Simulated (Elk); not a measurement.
# Does BaFeO3 carry moments in Elk?

Wanted: the moments of BaFeO3 and the energy gained by spin polarisation.

Method: PBE with U = 4.50 eV on Fe d; all-electron APW+lo, Dirac cores, scalar-relativistic bands, in Elk 11.2.3 (patched build).

## Step 1: The structure

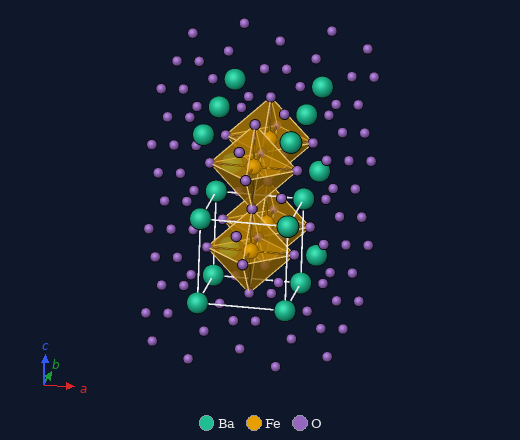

Start, viewed slightly off an axis; barium teal, iron orange, oxygen purple. 1×2×2 cells are drawn. Some periodic images of atoms are drawn too.

The cell comes from a database of computed structures and need not be the stable phase.

## Step 2: Order 1, typed as ferro +

The parallel start comes first: it fits the smallest cell, keeps the most symmetry and shows whether parallel moments form. A Hubbard U of customary size acts on the open shell; it was not fitted to this crystal.

Moments are seeded by fields in the spheres (the last three columns under atoms), set against the wanted direction and reduced each loop.

Input file elk.in:

```
tasks
  0

xctype
  20

rgkmax
  7.0

nempty
  12

swidth
  0.001837

reducebf
  0.6

epsengy
  1e-05

maxscl
  100

lmaxi
  3

lmaxo
  10

lmaxapw
  10

spinpol
  .true.

sppath
  './'

avec
  7.46737877574 0.00000000000 0.00000000000
  0.00000000000 7.46737877574 0.00000000000
  0.00000000000 0.00000000000 7.46737877574

atoms
  3
  'Ba.in'
  1
  0.0000000000 0.0000000000 0.0000000000   0.000000 0.000000 0.000000
  'Fe.in'
  1
  0.5000000000 0.5000000000 0.5000000000   0.000000 0.000000 -0.400000
  'O.in'
  3
  0.0000000000 0.5000000000 0.5000000000   0.000000 0.000000 0.000000
  0.5000000000 0.0000000000 0.5000000000   0.000000 0.000000 0.000000
  0.5000000000 0.5000000000 0.0000000000   0.000000 0.000000 0.000000

ngridk
  6 6 6

dft+u
  1 1
  2 2 0.165372 0.000000
```

Run with:

```console
$ OMP_NUM_THREADS=4 elk
```

Numbers of over 12 decimals in the logs are rounded to 6 here.

The log of the run:

```text
┌─────────────────────────┐
│ Elk code version 11.2.3 │
└─────────────────────────┘

All units are atomic (Hartree, Bohr, etc.)

┌─────────────────────────────────────────────────┐
│ Ground-state run starting from atomic densities │
└─────────────────────────────────────────────────┘

Lattice vectors :
   7.467378776       0.000000000       0.000000000
   0.000000000       7.467378776       0.000000000
   0.000000000       0.000000000       7.467378776

Reciprocal lattice vectors :
  0.8414177847       0.000000000       0.000000000
   0.000000000      0.8414177847       0.000000000
   0.000000000       0.000000000      0.8414177847

Unit cell volume      :    416.3940769
Brillouin zone volume :   0.5957102350

Muffin-tin inner radius fraction :   0.1000000000E-01

Nuclei treated as point charges

Species : 1 (Ba)
 parameters loaded from : Ba.in
 name : barium
 nuclear charge    :   -56.00000000
 electronic charge :    56.00000000
 atomic mass :    250331.8071
 muffin-tin radius :    2.800000000
 number of radial points in muffin-tin :   1393
 inner part over the whole radius :   0.9950032293E-02
 number on inner part of muffin-tin    :    996
 approximate nuclear radius :   0.9171481901E-04
 number of mesh points to nuclear radius :    504
 atomic positions (lattice), magnetic fields (Cartesian) :
  1 :   0.00000000  0.00000000  0.00000000    0.00000000  0.00000000  0.00000000

Species : 2 (Fe)
 parameters loaded from : Fe.in
 name : iron
 nuclear charge    :   -26.00000000
 electronic charge :    26.00000000
 atomic mass :    101799.2075
 muffin-tin radius :    2.104965364
 number of radial points in muffin-tin :    993
 inner part over the whole radius :   0.9970748277E-02
 number on inner part of muffin-tin    :    698
 approximate nuclear radius :   0.7160107270E-04
 number of mesh points to nuclear radius :    334
 atomic positions (lattice), magnetic fields (Cartesian) :
  1 :   0.50000000  0.50000000  0.50000000    0.00000000  0.00000000 -0.40000000

Species : 3 (O)
 parameters loaded from : O.in
 name : oxygen
 nuclear charge    :   -8.000000000
 electronic charge :    8.000000000
 atomic mass :    29165.12205
 muffin-tin radius :    1.578724023
 number of radial points in muffin-tin :    593
 inner part over the whole radius :   0.9875172537E-02
 number on inner part of muffin-tin    :    406
 approximate nuclear radius :   0.5115538663E-04
 number of mesh points to nuclear radius :    174
 atomic positions (lattice), magnetic fields (Cartesian) :
  1 :   0.00000000  0.50000000  0.50000000    0.00000000  0.00000000  0.00000000
  2 :   0.50000000  0.00000000  0.50000000    0.00000000  0.00000000  0.00000000
  3 :   0.50000000  0.50000000  0.00000000    0.00000000  0.00000000  0.00000000

Total number of atoms per unit cell :    5
Total muffin-tin volume :    180.4662274
 ratio of muffin-tin to unit cell volume :   0.4334024844

Spin treatment :
 spin-polarised
 global magnetic field (Cartesian) :    0.000000000       0.000000000       0.000000000
 collinear magnetisation in z-direction

Number of Bravais lattice symmetries :   48
Number of crystal symmetries         :   48
Crystal has inversion symmetry
Real symmetric eigensolver will be used

k-point grid :      6     6     6
k-point offset :    0.000000000       0.000000000       0.000000000
k-point set is reduced with full crystal symmetry group
Total number of k-points :       20

Muffin-tin radius times maximum |G+k| :    7.000000000
 using average radius
Maximum |G+k| for APW functions       :    3.630277054
Maximum (1/2)|G+k|²                   :    6.589455743
Maximum |G| for potential and density :    12.00000000
Constant for pseudocharge density :    8
 order of it for each species :   15  15  15
 order of it for pair densities of each species (exact exchange by exxq0 0: 19) :   15  12   5
Radial integration step length :    1

G-vector grid sizes :     30    30    30
Number of G-vectors :    12149

Maximum angular momentum used for
 APW functions            :   10
 outer part of muffin-tin :   10
 inner part of muffin-tin :    3

Total nuclear charge    :   -106.0000000
Total core charge       :    52.00000000
Total valence charge    :    54.00000000
Total excess charge     :    0.000000000
Total electronic charge :    106.0000000

Effective Wigner radius, rₛ :   0.9788211756

Number of empty states         :     60
Total number of valence states :    176
Total number of core states    :     52

Third-order local-orbitals added for an l without core states : T
Total number of local-orbitals :     65

Exchange-correlation functional :     20     0     0
 Perdew-Burke-Ernzerhof, Phys. Rev. Lett. 77, 3865 (1996)
 gradient requirement :    1
 generalised gradient approximation (GGA)

DFT+U calculation
 fully localised limit (FLL)
 see Phys. Rev. B 52, R5467 (1995)
 species : 2 (Fe), l = 2, U =   0.16537200, J =   0.00000000

Smearing type :    3
 Fermi-Dirac
Smearing width :   0.1837000000E-02
Effective electronic temperature (K) :    580.0787206

Mixing type :    3
 Broyden mixing, J. Phys. A: Math. Gen. 17, L317 (1984)

Kohn-Sham potential initialised from atomic data

┌──────────────────────────────┐
│ Self-consistent loop started │
└──────────────────────────────┘

┌─────────────────┐
│ Loop number : 1 │
└─────────────────┘

Energies :
 Fermi                       :     0.165934
 sum of occupied eigenvalues :     -5865.3328809866
 electron kinetic            :      10197.557608964
 core electron kinetic       :      9748.5144195705
 Coulomb                     :     -19556.423655137
 Coulomb potential           :     -15700.080545876
 nuclear-nuclear             :     -1044.8784146535
 electron-nuclear            :     -21344.512156853
 Hartree                     :      2832.9669163693
 Madelung                    :     -11706.383382199
 xc potential                :     -362.62291718344
 xc effective B-field        :    -0.275623
 external B-field            :      0.000000
 exchange                    :     -274.77296419621
 correlation                 :     -5.063442
 DFT+U                       :     0.271010
 electron entropic           :    -0.37978188844230E-03
 total energy                :     -9638.4318217884
 (external B-field energy excluded from total)

Density of states at Fermi energy :    35.99495196
 (states/Hartree/unit cell)

Estimated indirect band gap :   0.1381191682E-03
 from k-point 2 to k-point 16
Estimated direct band gap   :   0.3144700463E-02
 at k-point 3

Charges :
 core                        :    52.00000000
 valence                     :    54.00000000
 interstitial                :    6.771880690
 muffin-tins (core leakage)
  species : 1 (Ba)
[...]
atom 2                    :   0.5583466858E-01
   atom 3                    :   0.5583466858E-01
 total in muffin-tins        :    3.702732975
 total moment                :    3.929379853

┌─────────────────┐
│ Loop number : 2 │
└─────────────────┘

Energies :
 Fermi                       :     0.150902
 sum of occupied eigenvalues :     -5865.5221883254
 electron kinetic            :      10194.145382982
 core electron kinetic       :      9746.2407897957
 Coulomb                     :     -19556.907572711
 Coulomb potential           :     -15699.957149175
 nuclear-nuclear             :     -1044.8784146535
 electron-nuclear            :     -21345.598716426
 Hartree                     :      2833.5695583686
 Madelung                    :     -11706.928998124
 xc potential                :     -359.38269130492
 xc effective B-field        :    -0.310872
 external B-field            :      0.000000
 exchange                    :     -274.83959763801
 correlation                 :     -5.061232
 DFT+U                       :     0.282156
 electron entropic           :    -0.17760168401228E-03
 total energy                :     -9642.3810416527
 (external B-field energy excluded from total)

Density of states at Fermi energy :    14.42818718
 (states/Hartree/unit cell)

Estimated indirect band gap :   0.8362231576E-02
 from k-point 16 to k-point 4
Estimated direct band gap   :   0.3227627660E-01
 at k-point 12

Charges :
 core                        :    52.00000000
 valence                     :    54.00000000
 interstitial                :    6.754664889
 muffin-tins (core leakage)
  species : 1 (Ba)
   atom 1                    :    53.66723661     (  0.5220826495E-05)
  species : 2 (Fe)
   atom 1                    :    22.87000585     ( -0.2182824712E-06)
  species : 3 (O)
   atom 1                    :    7.569364219     ( -0.1296834582E-06)
   atom 2                    :    7.569364219     ( -0.1296834582E-06)
   atom 3                    :    7.569364219     ( -0.1296834582E-06)
 total in muffin-tins        :    99.24533511
 total calculated charge     :    105.9999968
 total charge                :    106.0000000
 error                       :   0.3177490342E-05

Moments :
 interstitial                :   0.1966211396
 muffin-tins
  species : 1 (Ba)
   atom 1                    :   0.5138840613E-02
  species : 2 (Fe)
   atom 1                    :    3.745808346
  species : 3 (O)
   atom 1                    :   0.1747755912E-01
   atom 2                    :   0.1747755912E-01
   atom 3                    :   0.1747755912E-01
 total in muffin-tins        :    3.803379864
 total moment                :    4.000001003

RMS change in Kohn-Sham potential (target) :    2.031080896     (  0.1000000000E-05)
Absolute change in total energy (target)   :    3.949219864     (  0.1000000000E-04)

[... loops 3 to 24 left out ...]

┌──────────────────┐
│ Loop number : 25 │
└──────────────────┘

Energies :
 Fermi                       :     0.262778
 sum of occupied eigenvalues :     -5850.9462356828
 electron kinetic            :      10203.669028191
 core electron kinetic       :      9747.9891790108
 Coulomb                     :     -19561.953684412
 Coulomb potential           :     -15689.831969172
 nuclear-nuclear             :     -1044.8784146535
 electron-nuclear            :     -21365.490114588
 Hartree                     :      2848.4148448294
 Madelung                    :     -11717.037699826
 xc potential                :     -364.46696365624
 xc effective B-field        :    -0.316332
 external B-field            :      0.000000
 exchange                    :     -274.94402322956
 correlation                 :     -5.085645
 DFT+U                       :     0.363873
 electron entropic           :    -0.39366134924347E-03
 total energy                :     -9637.9508449755
 (external B-field energy excluded from total)

Density of states at Fermi energy :    34.15568467
 (states/Hartree/unit cell)

Estimated indirect band gap :   0.9067641787E-03
 from k-point 19 to k-point 20
Estimated direct band gap   :   0.7528523546E-02
 at k-point 20

Charges :
 core                        :    52.00000000
 valence                     :    54.00000000
 interstitial                :    6.982109850
 muffin-tins (core leakage)
  species : 1 (Ba)
   atom 1                    :    53.82256784     (  0.5110957069E-05)
  species : 2 (Fe)
   atom 1                    :    24.02454508     ( -0.2182835921E-06)
  species : 3 (O)
   atom 1                    :    7.056925743     ( -0.1260578659E-06)
   atom 2                    :    7.056925743     ( -0.1260578659E-06)
   atom 3                    :    7.056925743     ( -0.1260578659E-06)
 total in muffin-tins        :    99.01789015
 total calculated charge     :    105.9999946
 total charge                :    106.0000000
 error                       :   0.5441568575E-05

Moments :
 interstitial                :   0.1160836300
 muffin-tins
  species : 1 (Ba)
   atom 1                    :   0.1000927787E-01
  species : 2 (Fe)
   atom 1                    :    3.819537848
  species : 3 (O)
   atom 1                    :   0.4409213333E-01
   atom 2                    :   0.4409213333E-01
   atom 3                    :   0.4409213333E-01
 total in muffin-tins        :    3.961823526
 total moment                :    4.077907156

RMS change in Kohn-Sham potential (target) :   0.3620176581E-06 (  0.1000000000E-05)
Absolute change in total energy (target)   :   0.4661385901E-05 (  0.1000000000E-04)

Convergence targets achieved

┌──────────────────┐
│ Loop number : 26 │
└──────────────────┘

Energies :
 Fermi                       :     0.262778
 sum of occupied eigenvalues :     -5850.9462241148
 electron kinetic            :      10203.669037601
 core electron kinetic       :      9747.9891811872
 Coulomb                     :     -19561.953685174
 Coulomb potential           :     -15689.831962411
 nuclear-nuclear             :     -1044.8784146535
 electron-nuclear            :     -21365.490123008
 Hartree                     :      2848.4148524873
 Madelung                    :     -11717.037703969
 xc potential                :     -364.46696939974
 xc effective B-field        :    -0.316330
 external B-field            :      0.000000
 exchange                    :     -274.94402257934
 correlation                 :     -5.085645
 DFT+U                       :     0.363873
 electron entropic           :    -0.39365641247829E-03
 total energy                :     -9637.9508361103
 (external B-field energy excluded from total)

Density of states at Fermi energy :    34.15505463
 (states/Hartree/unit cell)

Estimated indirect band gap :   0.9067655555E-03
 from k-point 19 to k-point 20
Estimated direct band gap   :   0.7529511764E-02
 at k-point 20

Charges :
 core                        :    52.00000000
 valence                     :    54.00000000
 interstitial                :    6.982108805
 muffin-tins (core leakage)
  species : 1 (Ba)
   atom 1                    :    53.82256771     (  0.5110956828E-05)
  species : 2 (Fe)
   atom 1                    :    24.02454687     ( -0.2182839012E-06)
  species : 3 (O)
   atom 1                    :    7.056925538     ( -0.1260580267E-06)
   atom 2                    :    7.056925538     ( -0.1260580267E-06)
   atom 3                    :    7.056925538     ( -0.1260580267E-06)
 total in muffin-tins        :    99.01789119
 total calculated charge     :    105.9999946
 total charge                :    106.0000000
 error                       :   0.5441597352E-05

Moments :
 interstitial                :   0.1160839650
 muffin-tins
  species : 1 (Ba)
   atom 1                    :   0.1000881585E-01
  species : 2 (Fe)
   atom 1                    :    3.819527359
  species : 3 (O)
   atom 1                    :   0.4409863778E-01
   atom 2                    :   0.4409863778E-01
   atom 3                    :   0.4409863778E-01
 total in muffin-tins        :    3.961832088
 total moment                :    4.077916053

┌──────────────────────────────┐
│ Self-consistent loop stopped │
└──────────────────────────────┘

Wrote STATE.OUT
```

Run time: 9 min. Hardware: 4 threads of Arm Neoverse V1, shared host; peak memory 0.74 GiB; 34 min of CPU time.

Spin moment in the muffin-tin sphere by atom:

```csv
atom,spin moment in the muffin-tin sphere (μB)
Ba1,0.01
Fe2,3.82
O3,0.04
O4,0.04
O5,0.04
```

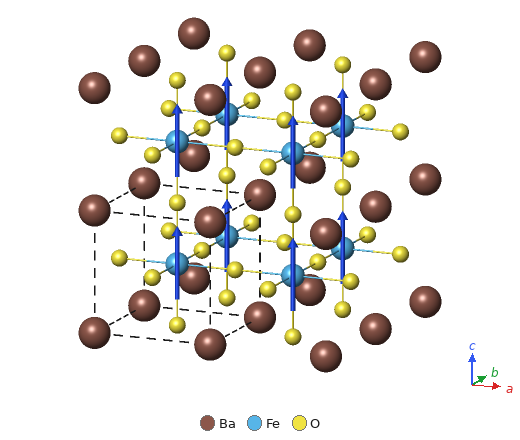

Spin moment in the muffin-tin sphere as arrows, the longest 3.82 μB. Up and down stand for the sign. Arrows give size and sign along the axis of quantisation, drawn up and down the page. 2×2×2 cells are drawn. Some periodic images of atoms are drawn too.

This step gave:

- density of states at the Fermi level: 1.255 states/eV/cell
- moment between the spheres: 0.1161 μB
- magnetization: 4.078 μB
- final state: ferromagnetic

After 26 cycles the largest moment stands at 3.82 μB.

(Continued in part 2 of 2.)

[Logs and program files are shortened in this print: banners, set-up blocks, solver, clock and traceback lines can be left out without a mark of their own.]

[Logs are printed without paths, hosts, clocks, repeated set-up lines and the standing remarks that a program may print on its own settings, such as how far it seeks lower states.]

[Hosts, paths, dates, database ids (printed as entryN), source tags and the programs' standing remarks are cut or masked in the printed files.]

[Where a cell is said to come from a database of computed structures, the database is the Materials Project.]
